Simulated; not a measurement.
# The crystal structure of PbTe

PbTe in the cubic space group Fm3̄m; a = 6.565 Å. Cell and atoms were relaxed with PBE.

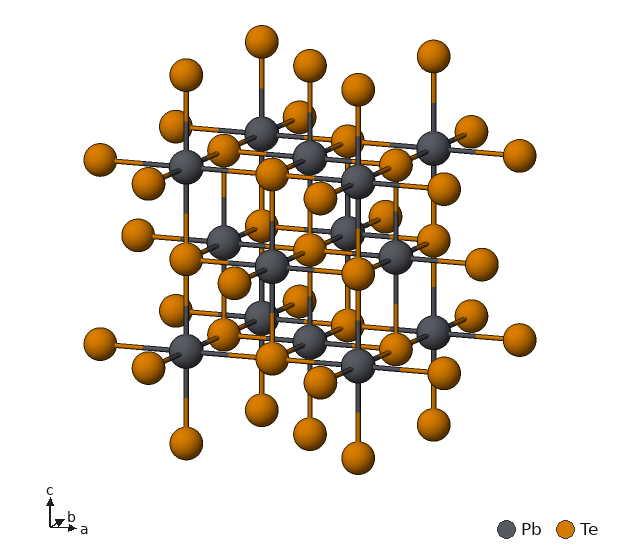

Atoms beyond the cell are drawn where they complete the neighbours of those inside.

Each Pb has six Te neighbours, 3.28 Å away, at the corners of a regular octahedron. The PbTe₆ octahedra share edges and corners with one another. Each Te is bound to six Pb. Taken together, the bonds run through the whole crystal in three dimensions.

With 4 formula units in a cell of 282.9 Å³ the density is 7.86 g/cm³.

Cost of the run (cell relaxation, PBE, TePb, 2 atoms, k-mesh 8×8×8, cutoff 1120 eV): 3.4 s of wall time on 4 threads of AMD EPYC 9R45 (Zen 5), shared host.
